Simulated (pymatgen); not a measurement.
# What a change of the lattice constants does to the lines of CaC₂

CaC₂ (space group C2/m, No. 12); a = 7.158 Å, b = 3.831 Å, c = 7.416 Å and β = 107.0° (computed by DFT). Kinematic patterns for Mo Kα₁ radiation (0.7093 Å), computed for this cell and for copies with all axes scaled by −2.0 % and +0.5 %.

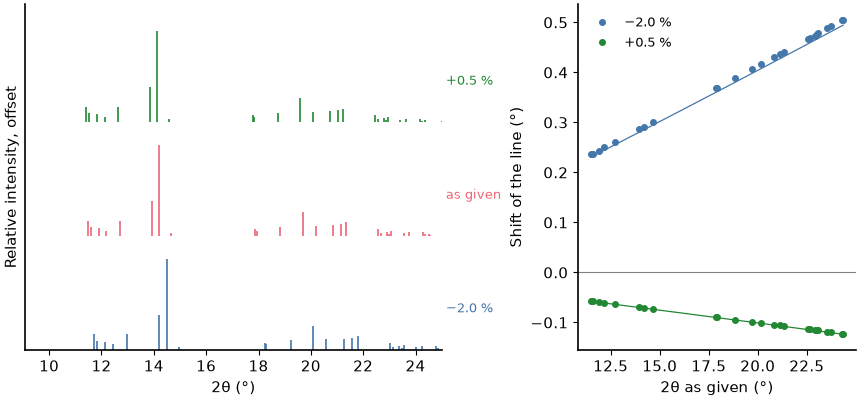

When every axis shrinks by 2.0 %, (002) at 11.48° moves by 0.24° and (221̄) at 24.36° by 0.50°. Differentiating Bragg's law gives Δ(2θ) = −2 tan θ · Δd/d (the curves on the right), so the same strain shifts lines at high angles most. That's why lattice constants are best taken from them. The run says nothing on whether this crystal structure is the stable one.

Wall times of the underlying runs (pymatgen, X-ray powder pattern, CaC2): 3 runs, 2.2 to 3.1 s each, on 1 thread of AMD EPYC 7R43 (Zen 3), shared host.
